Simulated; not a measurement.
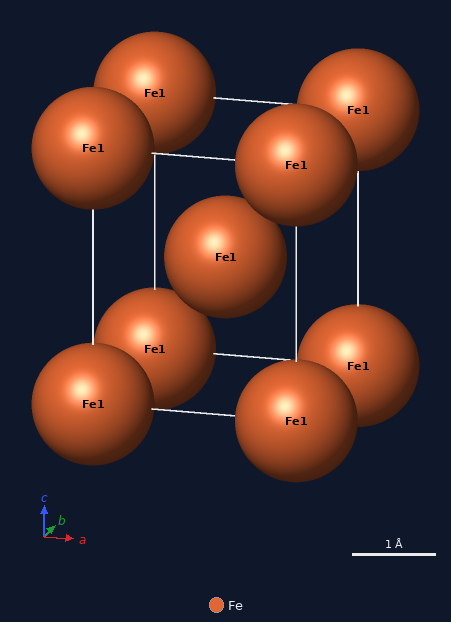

*The structure (spheres-only view of the cell 2 times as large as that of the calculation, set on its symmetry axes, seen slightly off an axis; atoms are numbered from 1 in the order of the input).*

**Run report: Fe, single-point calculation**

The run: single-point calculation of Fe (I4/mmm, 1 atom in the cell). Method and program: DFT PBE, scalar-relativistic, plane waves, PAW, spin-polarised.

The structure derives from an entry of the Crystallography Open Database. Figures and captions count atoms from 1; the log counts them from 0 in places.

Input:
```yaml
crystal:
  lattice:
    - [-1.2900557142, 1.2900557142, 1.6142467152]
    - [1.2900557142, -1.2900557142, 1.6142467152]
    - [1.2900557142, 1.2900557142, -1.6142467152]
  atoms:
    - { symbol: Fe, position: [0.0, 0.0, 0.0], spin: 2.44 }
basis:
  ecutwfc: 520.0
kpoints:
  mp_grid: { grid: [12, 12, 12] }
hamiltonian:
  xc: pbe
scf:
  occupations: { method: gaussian, width: 0.15 }
output:
  forces: true
  stress: true
  eigenvalues: true
  populations: true
magnetization:
  spin_polarized: true
```

Hardware: 1 thread of Arm Neoverse V1, 24 GiB of memory available, shared host.

Run as:
```bash
dft run input.yaml --threads 1 --pin off --max-ram 2048MiB --backend cpu --events-out ev --progress --plain --runs-dir out
```

Output:
```
Engine: dft, aarch64-unknown-linux-gnu
Pseudopotentials: kind: paw
Pseudopotential: Fe, paw, valence charge 16, recommended cutoff 420 eV (normal), Fe.paw
Functional definition: PBE
  parameter kappa = 0.804
  parameter beta = 0.06672455060314922
  exchange = pbe_x(kappa = kappa, mu = beta*pi^2/3)
  correlation = pbe_c(beta = beta)
Crystal: 1 atoms, lattice volume = 10.746 Å³
Basis set: ecut = 520 eV, 307 PW (Γ), exchange–correlation on 40×40×40 points (8 copies of the dense FFT grid, shifted against one another)
Bands: 14, of which v1, the nominal top of the filled ones, is band 8 counted from 1 (7 counted from 0)
Symmetry: 16 space group operations
Space group: I4/mmm (ITA 139), of the structure as read, at distance tolerance 2.2e-5 Å
Magnetic group: BNS 139.531 (UNI 1191), of the structure as read, at distance tolerance 2.2e-5 Å
k-points: 163 of 1728
Non-local potential: Fe, projectors of the file, l = 0: 3, l = 1: 2, l = 2: 3, l = 3: 1
PAW form: soft (Blöchl's): semilocal exchange-correlation on the pseudo side does not see the compensation charge
PAW one-centre angular grid: Fe, 590 points (default); XC on 64 Gauss nodes
Initial density: superposition of atomic densities (chi_scale 0.1, normalization cell)
Starting moments: Σ|m| = 2.44 μB on 1 of 1 site
Initial wavefunctions: pseudopotential atomic-orbital guess
Functional: x = pbe(κ = 0.804, μ = 0.2195149727645171), c = pbe(β = 0.06672455060314922)
SCF iter   1: F=—  HF=-4480.928709 eV  |F-HF|=—  |Δ(HF+E_count)|=         —  Δρ=2.40e-1 (↑2.40e-1 ↓8.05e-2)  dr2=2.49e0  dr2_m=2.27e0  M=1.013 μB ∫|m|=1.025 μB  β_m=0.30  ethr=3.10e-3  ⟨swp⟩=4.8  Hψ=22045  notcnv=0
Mixer restart at iter 1: flushing history
preconditioner: auto → none  [metal: Δε(μ)=0.012 eV  Ē_g=14.804 eV  σ=0.150 eV  W_gap=0.04  n_scr=0 (ndim 8)  ℏωp=32.0 eV  f_vac=0.000  D(μ)=1.54/eV (n_scr^D=18)]
SCF iter   2: F=—  HF=-4479.657137 eV  |F-HF|=—  |Δ(HF+E_count)|=    1.27e0  Δρ=8.37e-2 (↑8.37e-2 ↓3.70e-2)  dr2=1.70e-1  dr2_m=3.35e-1  M=2.158 μB ∫|m|=2.197 μB  β_m=0.26  ethr=3.10e-3  ⟨swp⟩=3.8  Hψ=12436  notcnv=0  defer=323
SCF iter   3: F=—  HF=-4479.857639 eV  |F-HF|=—  |Δ(HF+E_count)|=   2.01e-1  Δρ=4.12e-2 (↑4.12e-2 ↓3.30e-2)  dr2=1.15e-2  dr2_m=1.30e-1  M=2.085 μB ∫|m|=2.127 μB  β_m=0.63  ethr=1.06e-3  ⟨swp⟩=2.7  Hψ=8421  notcnv=0  defer=334
SCF iter   4: F=—  HF=-4480.354166 eV  |F-HF|=—  |Δ(HF+E_count)|=   4.97e-1  Δρ=5.20e-2 (↑5.20e-2 ↓1.08e-2)  dr2=2.59e-1  dr2_m=4.55e-2  M=2.183 μB ∫|m|=2.254 μB  β_m=0.63  ethr=7.21e-5  ⟨swp⟩=2.1  Hψ=8314  notcnv=0  defer=331
SCF iter   5: F=—  HF=-4480.340777 eV  |F-HF|=—  |Δ(HF+E_count)|=   1.34e-2  Δρ=1.05e-2 (↑1.05e-2 ↓2.49e-3)  dr2=8.30e-3  dr2_m=3.13e-3  M=2.092 μB ∫|m|=2.165 μB  β_m=0.82  ethr=7.21e-5  ⟨swp⟩=2.1  Hψ=10158  notcnv=0  defer=339
SCF iter   6: F=—  HF=-4480.355190 eV  |F-HF|=—  |Δ(HF+E_count)|=   1.44e-2  Δρ=5.08e-3 (↑5.08e-3 ↓2.30e-3)  dr2=6.28e-4  dr2_m=1.30e-3  M=2.080 μB ∫|m|=2.161 μB  β_m=0.81  ethr=5.19e-5  ⟨swp⟩=2.1  Hψ=7080  notcnv=0  defer=343
SCF iter   7: F=—  HF=-4480.355115 eV  |F-HF|=—  |Δ(HF+E_count)|=   7.54e-5  Δρ=2.35e-3 (↑2.35e-3 ↓1.79e-3)  dr2=2.54e-5  dr2_m=4.20e-4  M=2.077 μB ∫|m|=2.159 μB  β_m=0.88  ethr=3.92e-6  ⟨swp⟩=2.3  Hψ=6539  notcnv=0  defer=345
SCF iter   8: F=—  HF=-4480.355087 eV  |F-HF|=—  |Δ(HF+E_count)|=   2.80e-5  Δρ=1.40e-3 (↑1.40e-3 ↓1.12e-3)  dr2=5.80e-6  dr2_m=1.56e-4  M=2.077 μB ∫|m|=2.159 μB  β_m=0.94  ethr=1.59e-7  ⟨swp⟩=1.6  Hψ=5053  notcnv=0  defer=344
SCF iter   9: F=—  HF=-4480.355071 eV  |F-HF|=—  |Δ(HF+E_count)|=   1.60e-5  Δρ=4.13e-4 (↑4.13e-4 ↓4.00e-4)  dr2=7.68e-8  dr2_m=1.62e-5  M=2.077 μB ∫|m|=2.160 μB  β_m=0.97  ethr=3.63e-8  ⟨swp⟩=1.9  Hψ=5730  notcnv=0  defer=344
SCF iter  10: F=—  HF=-4480.355070 eV  |F-HF|=—  |Δ(HF+E_count)|=   9.53e-7  Δρ=2.98e-5 (↑2.98e-5 ↓2.21e-5)  dr2=1.91e-7  dr2_m=3.67e-9  M=2.078 μB ∫|m|=2.160 μB  β_m=0.98  ethr=4.80e-10  ⟨swp⟩=2.0  Hψ=7249  notcnv=0  defer=344
SCF iter  11: F=—  HF=-4480.355070 eV  |F-HF|=—  |Δ(HF+E_count)|=   1.94e-8  Δρ=2.07e-6 (↑3.94e-7 ↓2.07e-6)  dr2=2.18e-10  dr2_m=1.10e-10  M=2.078 μB ∫|m|=2.160 μB  β_m=0.99  ethr=4.80e-10  ⟨swp⟩=2.5  Hψ=6780  notcnv=0  defer=344
SCF iter  12: F=-4480.355070 eV  HF=-4480.355070 eV  |F-HF|=5.09e-11  |Δ(HF+E_count)|=  3.33e-10  Δρ=6.04e-7 (↑6.04e-7 ↓3.92e-7)  dr2=7.11e-11  dr2_m=2.64e-12  M=2.078 μB ∫|m|=2.160 μB  ethr=1.36e-12  ⟨swp⟩=4.7  Hψ=17063  notcnv=0
SCF 1 converged in 12 iterations: F = -4480.355070 eV  dr2 = 7.11e-11
  greatest PAW one-centre occupation: 1.001 electrons in one spin orbital (limit 2), on the Fe atom at site 0 (counted from 0), in its partial waves of l = 1
```

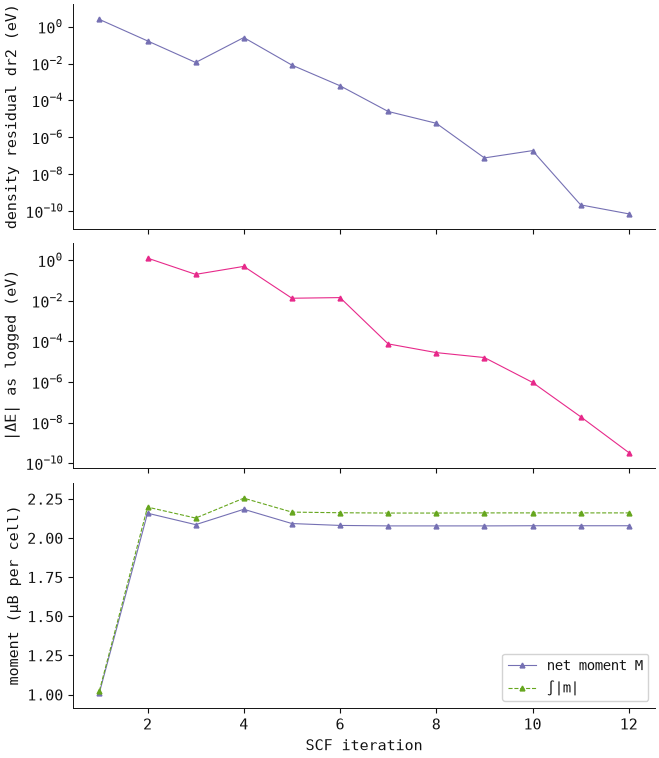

*Convergence of the self-consistent field: density residual dr2, size of the energy change and magnetic moment against the SCF iteration.*

The residual falls unevenly and jumps up by a factor of two or more 2 times on the way down. The net moment goes from 1.0 to 2.1 μB per cell.

```
SCF converged after 12 iterations
Magnetization: 2.0778 μB (9.0389 up, 6.9611 down)
Absolute magnetization: 2.1603 μB (∫|ρ↑−ρ↓|, with the PAW one-centre terms)
Spin contamination: 0.0281 ħ² per cell (⟨S²⟩ above its minimum at these occupations)
Per-site moments (μB) at R_I (Å): [(2.104198382294132, 1.0048655743801935)]
Free energy (F): -4480.355070 eV
Harris-Foulkes:  -4480.355070 eV  (|F-HF|=5.09e-11)
Internal energy: -4480.341997 eV  (E = F + TS)
E sigma→0 (E₀):  -4480.348534 eV
Entropy (-TS):   -0.013073 eV (-13.073 meV/atom)
Fermi energy:    19.929660 eV
--- Per-component energies (eV) ---
  E_band       = -192.313002
  E_kinetic    = 352.395642
  E_local      = -1996.651658  (includes V_loc(G=0)·N_el)
  E_nonlocal   = 218.316187
  E_hartree    = 842.752524
  E_xc         = -118.577787
  E_vxc        = -152.744665  (∫ρ·V_xc dr)
  E_paw        = -1366.374278  (= ΣΔE_a)
  E_vpaw       = -299.134297  (= ΣTr[D̂ρ^β])
  E_aug_tail   = 0.000249  (compensation charges beyond the density's cutoff)
  E_ewald      = -2412.202877
  E_smearing   = -0.013073  (= −TS)
  E_closure    = 0.000000  (closes the sum)
  Σ components = -4480.355070   (vs F -4480.355070, Δ=0.00e0)
--- Forces (eV/Å), atoms counted from 1 ---
  atom   1  Fe    -0.00000000     0.00000000    -0.00000000
  max |Σ_I F_I| component: 1.23e-31 eV/Å
--- Stress (GPa, compression-positive) ---
       20.377111       0.000000      -0.000000
        0.000000      20.377111      -0.000000
        0.000000       0.000000       2.800406
  P = ⅓ Tr σ = 14.5182 GPa (145.182 kbar)
--- Band table (eV; the first three rows and the last of 326) ---
  k-point 0 ↑: bands = ["-68.2513", "-34.0071", "-34.0071", "-33.9798", "10.9581", "17.3844", "17.3844", "17.9774", "18.3018", "18.9424", "42.3481", "46.2076", "46.2076", "49.0148"]
  k-point 1 ↑: bands = ["-68.2437", "-34.0399", "-34.0134", "-33.9932", "11.3072", "17.2402", "17.5494", "18.0642", "18.2176", "18.9138", "42.2092", "44.7544", "44.9037", "46.8595"]
  k-point 2 ↑: bands = ["-68.2230", "-34.1284", "-34.0304", "-34.0298", "12.2903", "16.8592", "17.9202", "18.0223", "18.3159", "18.9603", "41.9244", "42.0394", "42.4386", "43.9475"]
  k-point 162 ↓: bands = ["-65.6031", "-32.0832", "-31.8082", "-31.8082", "16.1239", "16.6762", "22.1824", "22.2218", "22.2218", "25.1234", "33.5365", "33.5365", "33.8191", "39.6527"]
--- Löwdin populations: 1 site ---
  site symbol       q [e]    m [muB]
     0     Fe     15.7866     2.1336
  spilling = 0.013337 (of n_electrons = 16.000000)
```

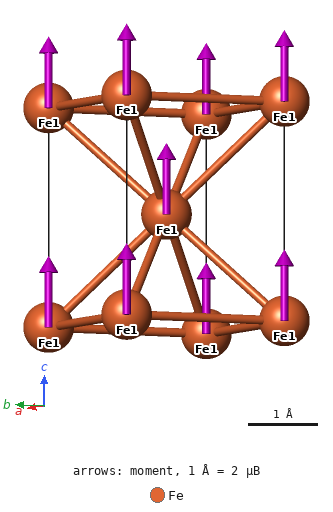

*Magnetic moments of the sites as pink arrows (ball-and-stick view of the cell 2 times as large as that of the calculation, set on its symmetry axes, seen at an oblique angle; atoms are numbered from 1 in the order of the input); small moments hardly show. The run is collinear, so the axis drawn is arbitrary.*

Site moments: Fe1 (2.10 μB). They are counted near the atoms and needn't add up to the moment of the cell.

Key numbers:

```csv
quantity,value
outcome,converged
space group (tolerance 0.01 Å),I4/mmm (139)
electrons treated,16
free energy,−4480.3551 eV
Fermi energy,19.930 eV
gap on the k-point mesh,none (metallic)
net moment of the cell,2.08 μB
integrated absolute moment,2.16 μB
pressure,14.52 GPa
largest force (length of the vector),under 0.001 eV/Å
wall time,8.8 s
peak memory,0.32 GiB
```
